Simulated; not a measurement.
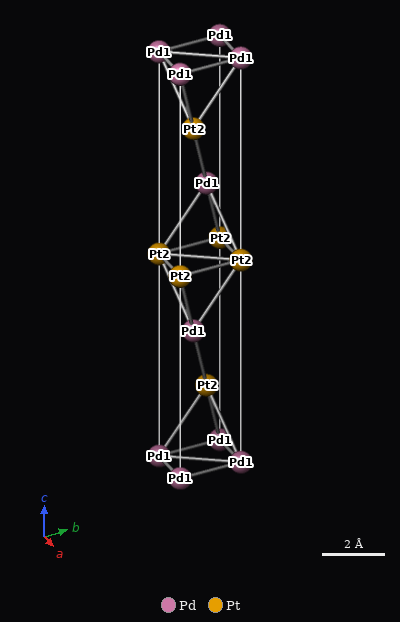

The structure (ball-and-stick view of the cell 3 times as large as that of the calculation, set on its symmetry axes, seen slightly off an axis; atoms are numbered from 1 in the order of the input). Near neighbours in the crystal (not all of them lie inside the picture): Pd has 6 Pd at 2.77 Å and 6 Pt at 2.78 Å; Pt has 6 Pd at 2.78 Å and 6 Pt at 2.77 Å.

**Single-point calculation of PdPt**

The run: single-point calculation of PdPt (R-3m, 2 atoms in the cell). Method and program: DFT PBE, scalar-relativistic, plane waves, PAW, no spin polarisation.

The structure derives from a Materials Project entry. Figures and captions count atoms from 1; the log counts them from 0 in places.

## The program's output
```
basis.fft_grid_basis auto: the FFT boxes are laid along the combinations [[1, 0, -1], [0, 1, -1], [0, 0, 1]] of the cell's own vectors, 2.767, 2.767 and 4.832 Å long. The dense box has 20×20×36 points. Along the cell's own vectors, as sized, it would have 36×36×36, 3.24 times as many. Of the 12 symmetry operations that the crystal satisfies within crystal.symmetry.tolerance (time reversal apart; of a slab, those that keep its plane) the dense box along the cell's own vectors carries 12, and the one as laid loses 8 of those. basis.fft_grid_basis: typed keeps the cell's own vectors: state it where this run's energies or levels are differenced outside the engine with another run's, or held beside a run that keeps those vectors.
Engine: dft, aarch64-unknown-linux-gnu
Pseudopotentials: kind: paw
Pseudopotential: Pd, paw, valence charge 18, recommended cutoff 420 eV (normal), Pd.paw
Pseudopotential: Pt, paw, valence charge 18, recommended cutoff 420 eV (normal), Pt.paw
Functional definition: PBE
  parameter kappa = 0.804
  parameter beta = 0.06672455060314922
  exchange = pbe_x(kappa = kappa, mu = beta*pi^2/3)
  correlation = pbe_c(beta = beta)
Crystal: 2 atoms, lattice volume = 30.233 Å³
Basis set: ecut = 420 eV, 591 PW (Γ), FFT grids on a1−a3, a2−a3, a3, exchange–correlation on 40×40×72 points (8 copies of the dense FFT grid, shifted against one another)
Bands: 22, of which v1, the nominal top of the filled ones, is band 18 counted from 1 (17 counted from 0)
Symmetry: 12 space group operations
Space group: R-3m (ITA 166), of the structure as read, at distance tolerance 3.1e-5 Å
k-points: 85 of 729
Non-local potential: Pd, projectors of the file, l = 0: 2, l = 1: 2, l = 2: 2, l = 3: 1
Non-local potential: Pt, projectors of the file, l = 0: 3, l = 1: 2, l = 2: 2, l = 3: 1
PAW form: soft (Blöchl's): semilocal exchange-correlation on the pseudo side does not see the compensation charge
PAW one-centre angular grid: Pd, 590 points (default); XC on 64 Gauss nodes
PAW one-centre angular grid: Pt, 590 points (default); XC on 64 Gauss nodes
Initial density: superposition of atomic densities (neutral atoms: chi_scale 0, normalization atom), corrected by the library's trained network
Initial wavefunctions: pseudopotential atomic-orbital guess
Functional: x = pbe(κ = 0.804, μ = 0.2195149727645171), c = pbe(β = 0.06672455060314922)
SCF iter   1: F=—  HF=-19495.966512 eV  |F-HF|=—  |Δ(HF+E_count)|=         —  Δρ=6.22e-3  dr2=1.01e-2  ethr=1.77e-3  ⟨swp⟩=5.1  Hψ=7605  notcnv=0
preconditioner: auto → Kerker (q_TF=auto, 2.809 Å⁻¹)  [metal: Δε(μ)=0.017 eV  Ē_g=9.401 eV  σ=0.100 eV  W_gap=0.10  n_scr=16 (ndim 8)  ℏωp=30.2 eV  f_vac=0.000  D(μ)=2.96/eV (n_scr^D=36)]
SCF iter   2: F=—  HF=-19495.967189 eV  |F-HF|=—  |Δ(HF+E_count)|=   6.77e-4  Δρ=3.17e-3  dr2=2.82e-3  ethr=2.80e-5  ⟨swp⟩=1.6  Hψ=2750  notcnv=0
SCF iter   3: F=—  HF=-19495.967134 eV  |F-HF|=—  |Δ(HF+E_count)|=   5.50e-5  Δρ=4.03e-4  dr2=9.14e-5  ethr=7.85e-6  ⟨swp⟩=1.0  Hψ=1870  notcnv=0
SCF iter   4: F=—  HF=-19495.967122 eV  |F-HF|=—  |Δ(HF+E_count)|=   1.19e-5  Δρ=1.09e-4  dr2=7.77e-6  ethr=2.54e-7  ⟨swp⟩=1.0  Hψ=1872  notcnv=0
SCF iter   5: F=—  HF=-19495.967120 eV  |F-HF|=—  |Δ(HF+E_count)|=   1.50e-6  Δρ=4.06e-5  dr2=9.88e-7  ethr=2.16e-8  ⟨swp⟩=2.7  Hψ=2928  notcnv=0
SCF iter   6: F=-19495.967120 eV  HF=-19495.967120 eV  |F-HF|=1.36e-8  |Δ(HF+E_count)|=   8.01e-8  Δρ=9.52e-6  dr2=2.44e-8  ethr=2.78e-10  ⟨swp⟩=3.0  Hψ=6881  notcnv=0
SCF 1 converged in 6 iterations: F = -19495.967120 eV  dr2 = 2.44e-8
  greatest PAW one-centre occupation: 1.000 electrons in one spin orbital (limit 2), on the Pt atom at site 1 (counted from 0), in its partial waves of l = 0
```

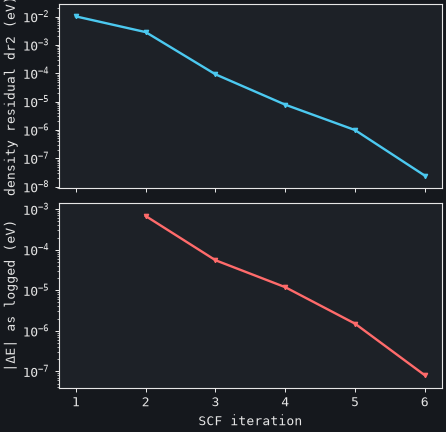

Convergence of the self-consistent field: density residual dr2 and size of the energy change against the SCF iteration. The residual falls at every step.

```
SCF converged after 6 iterations
Free energy (F): -19495.967120 eV
Harris-Foulkes:  -19495.967120 eV  (|F-HF|=1.36e-8)
Internal energy: -19495.951107 eV  (E = F + TS)
E sigma→0 (E₀):  -19495.959114 eV
Entropy (-TS):   -0.016013 eV (-8.007 meV/atom)
Fermi energy:    21.214874 eV
--- Per-component energies (eV) ---
  E_band       = -276.497643
  E_kinetic    = 1151.059529
  E_local      = -3246.727623  (includes V_loc(G=0)·N_el)
  E_nonlocal   = 416.873849
  E_hartree    = 1267.419874
  E_xc         = -430.647956
  E_vxc        = -514.742315  (∫ρ·V_xc dr)
  E_paw        = -13204.149700  (= ΣΔE_a)
  E_vpaw       = -617.805103  (= ΣTr[D̂ρ^β])
  E_aug_tail   = 0.000405  (compensation charges beyond the density's cutoff)
  E_ewald      = -5449.779487
  E_smearing   = -0.016013  (= −TS)
  E_closure    = 0.000000  (closes the sum)
  Σ components = -19495.967120   (vs F -19495.967120, Δ=0.00e0)
--- Forces (eV/Å), atoms counted from 1 ---
  atom   1  Pd    -0.00000000    -0.00000000    -0.00000000
  atom   2  Pt     0.00000000    -0.00000000     0.00000000
  max |Σ_I F_I| component: 1.64e-28 eV/Å
--- Stress (GPa, compression-positive) ---
        4.352415       0.000000       0.000000
        0.000000       4.352415      -0.000000
       -0.000000      -0.000000       3.506552
  P = ⅓ Tr σ = 4.0705 GPa (40.705 kbar)
--- Band table (eV; the first three rows and the last of 85) ---
  k-point 0: bands = ["-77.1261", "-62.9402", "-31.2998", "-31.1871", "-31.1871", "-28.7205", "-28.4821", "-28.4821", "12.3518", "15.1960", "17.7078", "17.7078", "17.9826", "18.2438", "18.2438", "19.8410", "19.8410", "21.2164", "21.2164", "21.4455", "27.6654", "36.2833"]
  k-point 1: bands = ["-77.1234", "-62.9362", "-31.2926", "-31.2308", "-31.1978", "-28.7181", "-28.5173", "-28.4907", "12.7985", "15.5160", "17.4678", "17.9859", "17.9949", "18.1782", "18.4302", "19.5587", "19.6319", "19.8959", "21.0885", "23.4476", "27.7157", "36.8151"]
  k-point 2: bands = ["-77.1166", "-62.9263", "-31.3405", "-31.2743", "-31.2249", "-28.7119", "-28.6061", "-28.5126", "13.9721", "16.2086", "17.0877", "17.4261", "18.3065", "18.5368", "18.6154", "18.9851", "19.3865", "20.1639", "20.7851", "25.3136", "28.3932", "34.8821"]
  k-point 84: bands = ["-77.1234", "-62.9363", "-31.2802", "-31.2312", "-31.1977", "-28.7340", "-28.5170", "-28.4910", "13.8164", "15.8756", "17.2402", "17.4226", "18.0556", "18.2999", "18.5721", "18.8732", "19.5422", "19.8270", "20.4228", "20.8667", "34.6609", "35.5997"]
```

The run was set up as follows.

## Input file
```yaml
crystal:
  lattice:
    - [1.3834012978, 0.7987071117, 4.5603668681]
    - [-1.3834012978, 0.7987071117, 4.5603668681]
    - [0.0, -1.5974142233, 4.5603668681]
  atoms:
    - { symbol: Pd, position: [0.0, 0.0, 0.0] }
    - { symbol: Pt, position: [0.5, 0.5, 0.5] }
basis:
  ecutwfc: 420
kpoints:
  mp_grid: { grid: [9, 9, 9] }
hamiltonian:
  xc: pbe
scf:
  occupations: { method: gaussian, width: 0.1 }
output:
  forces: true
  stress: true
  eigenvalues: true
```

## Results in brief

| quantity | value |
| --- | --- |
| outcome | converged |
| space group (tolerance 0.01 Å) | R-3m (166) |
| electrons treated | 36 |
| free energy | −19495.9671 eV |
| Fermi energy | 21.215 eV |
| gap on the k-point mesh | none (metallic) |
| pressure | 4.07 GPa |
| largest force (length of the vector) | under 0.001 eV/Å |
| hardware | 1 thread of an Arm (aarch64) CPU, shared host |
| wall time | 4.2 s |
| peak memory | 0.33 GiB |

Spin–orbit coupling is left out, which matters for Pt.
